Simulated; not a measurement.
# From J_ij to an ordering temperature, by hand: TlFe2Se2

Task: from a short table of exchange couplings for TlFe2Se2, derive the molecular field and what follows from it.

Method: PBEsol with U = 4.5 eV on Fe d; plane-wave spin-polarised DFT, collinear, PAW, exchange couplings from one run's states; PAW set soft_1.

In doubt: couplings from runs with rigid moments are approximate, which bears on exchange couplings and what follows from them; warnings of the run leave room for a lower electronic state (in some of the runs), so energies may not be the lowest and differences between runs may mislead.

## 1. The structure

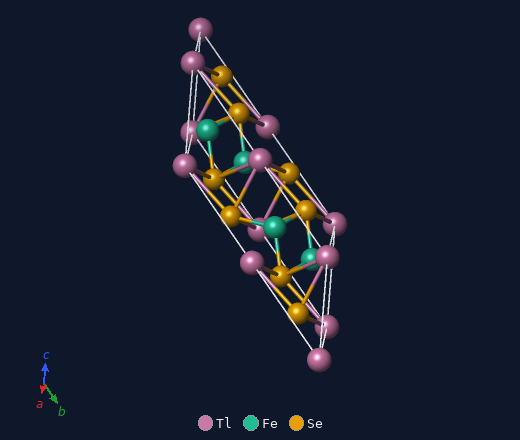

Start, viewed slightly off an axis; thallium pink, iron teal, selenium orange. Bonds to atoms that aren't drawn are left out. Some periodic images of atoms are drawn too.

Structure file:

```cif
data_structure
_symmetry_space_group_name_H-M 'I4/mmm'
_symmetry_Int_Tables_number 139
_cell_length_a 3.7027
_cell_length_b 3.7027
_cell_length_c 15.3885
_cell_angle_alpha 90.000
_cell_angle_beta 90.000
_cell_angle_gamma 90.000
_cell_volume 210.97
loop_
_atom_site_label
_atom_site_type_symbol
_atom_site_symmetry_multiplicity
_atom_site_Wyckoff_symbol
_atom_site_fract_x
_atom_site_fract_y
_atom_site_fract_z
_atom_site_occupancy
Tl1 Tl 2 a 0.00000 0.00000 0.00000 1
Fe1 Fe 4 d 0.50000 0.00000 0.75000 1
Se1 Se 4 e 0.00000 0.00000 0.64270 1
```

## 2. What the run gave

The input, input.yaml:

```yaml
crystal:
  lattice:
    - [-1.851346, 1.851346, 7.694233]
    - [3.702692, -3.702692, 15.388466]
    - [1.851346, 1.851346, -7.694233]
  atoms:
    - { symbol: Tl, position: [0.0, 0.0, 0.0] }
    - { symbol: Tl, position: [0.0, 0.5, 0.0] }
    - { symbol: Fe, position: [0.75, 0.125, 0.5], spin: 3.0 }
    - { symbol: Fe, position: [0.75, 0.625, 0.5], spin: -3.0 }
    - { symbol: Fe, position: [0.25, 0.375, 0.5], spin: 3.0 }
    - { symbol: Fe, position: [0.25, 0.875, 0.5], spin: -3.0 }
    - { symbol: Se, position: [0.642695, 0.3213475, 0.0] }
    - { symbol: Se, position: [0.642695, 0.8213475, 0.0] }
    - { symbol: Se, position: [0.357305, 0.1786525, 0.0] }
    - { symbol: Se, position: [0.357305, 0.6786525, 0.0] }
magnetization:
  spin_polarized: true
kpoints:
  mp_grid: { grid: [10, 5, 10] }
  band_path:
    path:
      - [0.0, 0.0, 0.0]
      - [-0.2644738653, 0.5289477305, -0.2644738653]
      - [-0.7355261347, -0.5289477305, 0.2644738653]
      - [-0.5, -1.0, 0.5]
      - [0.0, 0.0, 0.0]
      - [-0.5, -0.5, 0.5]
      - [-0.7427630674, -0.0144738653, 0.2572369326]
    npoints: 11
hamiltonian:
  xc: pbesol
  hubbard:
    sites: [{ species: Fe, l: d, u_eff: 4.5, starting_ns: occupation_matrices }]
    projectors: ortho-atomic
  pseudopotentials: { kind: paw, paw: { folder: soft_1 }, xc_functional: pbe }
scf:
  occupations: { method: fermi_dirac, width: 0.05 }
  lower_state_search: "off"
output:
  write_bands: true
  eigenstates:
    nscf_kmesh: { grid: [10, 5, 10] }
    top_band: c154
    exchange_couplings: { magnetic: [{ species: Fe }] }
checkpoint:
  read: ground.run
```

Launch:

```
$ dft run input.yaml --threads 4 --pin off --max-ram 8192MiB --backend cpu --events-out ev --progress --plain --runs-dir out
```

Numbers of over 12 decimals in the logs are rounded to 6 here.

Output:

```text
[...]
k-point 1 ↑: bands = [... 73 lower, 9.2515, 9.7301, 10.1443, 10.1967, 11.2881, 11.8715, 12.2129, 12.9873, ... 19 higher]
  k-point 2 ↑: bands = [... 73 lower, 8.8784, 9.5741, 10.0189, 10.2135, 11.2696, 12.1703, 12.7627, 12.9153, ... 19 higher]
  k-point 140 ↓: bands = [... 73 lower, 9.2491, 9.6559, 9.6719, 10.6247, 11.4595, 11.8179, 12.7349, 12.8951, ... 19 higher]
Occupation matrices written to <dir>
[key lines of the parts left out:]
SCF converged after 20 iterations
Magnetization: 0.0000 μB (77.0000 up, 77.0000 down)
Free energy (F): -62080.260922 eV
Fermi energy:    10.627593 eV
```

Elapsed: 10 min, on 4 threads of Arm Neoverse V2, shared host; peak memory 4.8 GiB; 41 min of CPU time.

No rotation is typed; constrained moments failed or did not fit here, and the run fell back to rigid ones.

This run about the antiferromagnetic state, at rigid moments, gave the couplings below. The convention is E = −Σ J_ij e_i·e_j over ordered pairs of unit vectors, so every pair counts twice and J > 0 favours parallel moments. The Fe atoms that carry the moments see the same couplings, so one of them stands for all; s is +1 for neighbours whose moment is parallel in this state and −1 for opposed ones.

| distance (Å) | neighbours z | s | J (meV) |
| --- | --- | --- | --- |
| 2.62 | 2 | +1 | 24.1 |
| 2.62 | 2 | -1 | -1.71 |
| 3.70 | 2 | +1 | -2.16 |
| 3.70 | 2 | -1 | -3.57 |

Shells beyond 3.70 Å are left out: from this cut on the running sum stays, over the next shells, within 2.5 % of the sum out to 10.7 Å, so closeness to the program's value is partly built in; the exercise shows the formula.

## 3. The molecular field

In mean field each spin sees h = 2 J₀ m along its own direction, with J₀ = Σ z s J (the 2 comes from counting each pair twice). For classical unit spins m = coth x − 1/x with x = h/k_BT, which is x/3 for small x, so order sets in at k_BT = 2 J₀/3.

| distance (Å) | z × s × J | term (meV) | running J₀ (meV) | 2 J₀/3k_B (K) |
| --- | --- | --- | --- | --- |
| 2.62 | 2 × (+1) × (24.1) | 48.2 | 48.2 | 373 |
| 2.62 | 2 × (-1) × (-1.71) | 3.42 | 51.6 | 399 |
| 3.70 | 2 × (+1) × (-2.16) | -4.32 | 47.3 | 366 |
| 3.70 | 2 × (-1) × (-3.57) | 7.14 | 54.4 | 421 |

With k_B = 0.08617 meV/K: T = 2 × 54.44 / (3 × 0.08617) = 421 K. The program, summing all shells, gives 425 K.

## 4. Energies of other orders

The energy of a collinear order is −Σ z s J a spin, with the signs s of that order. Summed by program over every pair out to 10.7 Å, against the free energies of self-consistent runs at a smearing of 0.05 eV (meV a magnetic atom, above «antiferro q=(0,1/2,0) +−+−»; q in fractions of the reciprocal vectors of the smallest cell):

| typed order | from the couplings | self-consistent | largest moment (μB) |
| --- | --- | --- | --- |
| ferro ++ | 18.3 | 4.95 | 3.03 |
| antiferro q=(0,0,1/2) +−+− | 39.3 | 12.2 | 2.98 |
| antiferro +− | 112 | 126 | 2.86 |

## 5. What came out

```
J₀ from the table                     : 54.4 meV
mean-field temperature by hand        : 421 K
mean-field temperature of the program : 425 K
```

The table gives J₀ = 54.4 meV and a mean-field temperature of 421 K, 0.83 % from the program's value. Summed by distance, the neighbours at 2.62 Å support the order most, with 51.6 meV. The negative terms, 1 of 4, work against the order and lower J₀ by 4.32 meV together. The couplings miss the energies of the other orders by up to 271 %; leaving out the last 1 Å of pairs moves the sums by up to 0.492 meV. Couplings as large as those listed do not join the spins in all three directions, so the real order hangs on weaker ones, and an isotropic model of layers or chains alone would not order above 0 K. Fluctuations lower the estimate: 171 K by Tyablikov, against 425 K in mean field.

**Limits.** In sibling runs with other settings (the Hubbard U and strain; 2 of 2 at rigid moments) this order has 501 K in mean field; it is not, or not firmly, in 1 (U = 2.25 eV on Fe d). This exercise is set only for crystals whose listed pairs give the program's mean-field value within 4 %, so that agreement is no test of the method. Temperatures are for classical spins of fixed length. Couplings at rigid moments can miss size and sign. The cell is a computed entry of a database, at its computed volume; whether it is the phase that this substance takes at low temperature was not checked, so the results belong to this structure alone. Left out of this account: 1 Monte Carlo run that failed a check (kept pairs that miss the full mean field or do not join the spins in all directions, a cold end out of equilibrium, or a doubtful anisotropy). The program's own search for lower states was off in the run that this rests on. This state has no gap, for one spin at least. Whether the real crystal is a metal was not checked: correlation or a distortion that this level or cell lacks can open a gap in such compounds, and a U can create order in a metal.

[Logs and program files are shortened in this print: banners, set-up blocks, solver, clock and traceback lines can be left out without a mark of their own.]

[Logs are printed without paths, hosts, clocks, repeated set-up lines and the standing remarks that a program may print on its own settings, such as how far it seeks lower states.]

[Hosts, paths, dates, database ids (printed as entryN), source tags and the programs' standing remarks are cut or masked in the printed files.]

[Where a cell is said to come from a database of computed structures, the database is the Materials Project.]
